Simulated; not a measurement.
# Vibrational modes of TlBiS₂

TlBiS₂, trigonal, space group R3̄m (No. 166), with a = 4.104 Å and c = 21.872 Å. The arrows show how the atoms move in one of the vibrations at the zone centre; half a period later all arrows turn round. Modes computed with PBEsol by density-functional perturbation theory on 2 × 2 × 2 wavevectors.

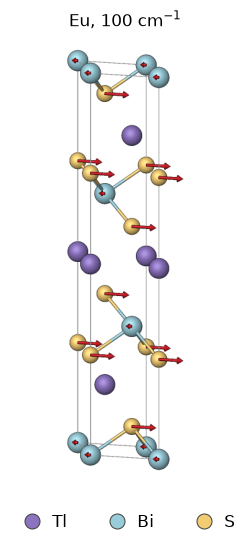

The Eu mode at 100 cm⁻¹ is twofold, so the motion can also point elsewhere; in it S has 82 % of the kinetic energy. For polar vibrations these are the transverse frequencies; the longitudinal partner, which the crystal's own electric field lifts, lies higher.

Run time: 14 min on 4 threads of Intel Xeon 6975P-C (Granite Rapids), shared host (DFPT phonons, PBEsol, TlBiS2, 4 atoms, k-mesh 10×10×10, cutoff 420 eV, q-mesh 2×2×2).
